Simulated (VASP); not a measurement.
# Nb₃In: electron bands

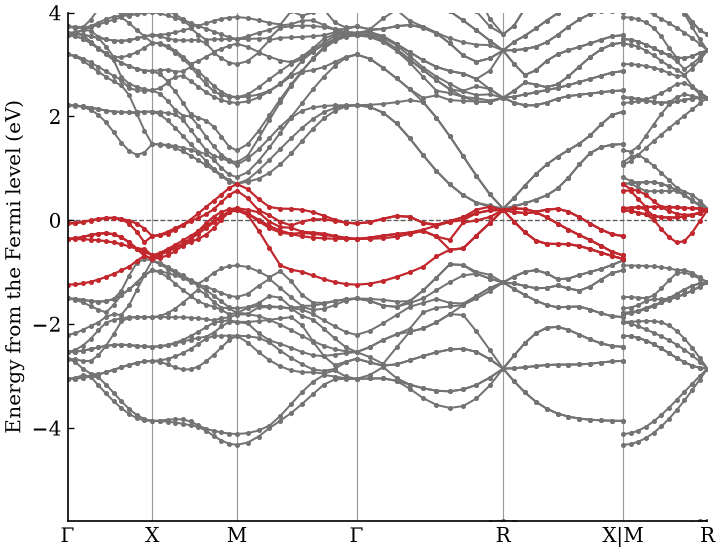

Nb₃In in the cubic space group Pm3̄n; a = 5.373 Å. The plot shows bands taken from an LDA calculation by VASP (6 × 6 × 6 k-points). Dots are the computed points. Zero is the Fermi level.

Six bands cross the Fermi level on these lines, so there is no gap. The lowest of them runs from −1.24 eV at Γ to 0.20 eV at R. Another, higher up, runs from −0.74 eV at X to 0.20 eV at R. Spin–orbit coupling is left out; with In in the crystal it would split and shift some of these bands, gaps included.

Run time: 80 s on 8 MPI ranks of Intel Xeon 6975P-C (Granite Rapids), shared host (VASP, SCF and bands, LDA, Nb3In, 8 atoms, k-mesh 6×6×6, cutoff 400 eV).
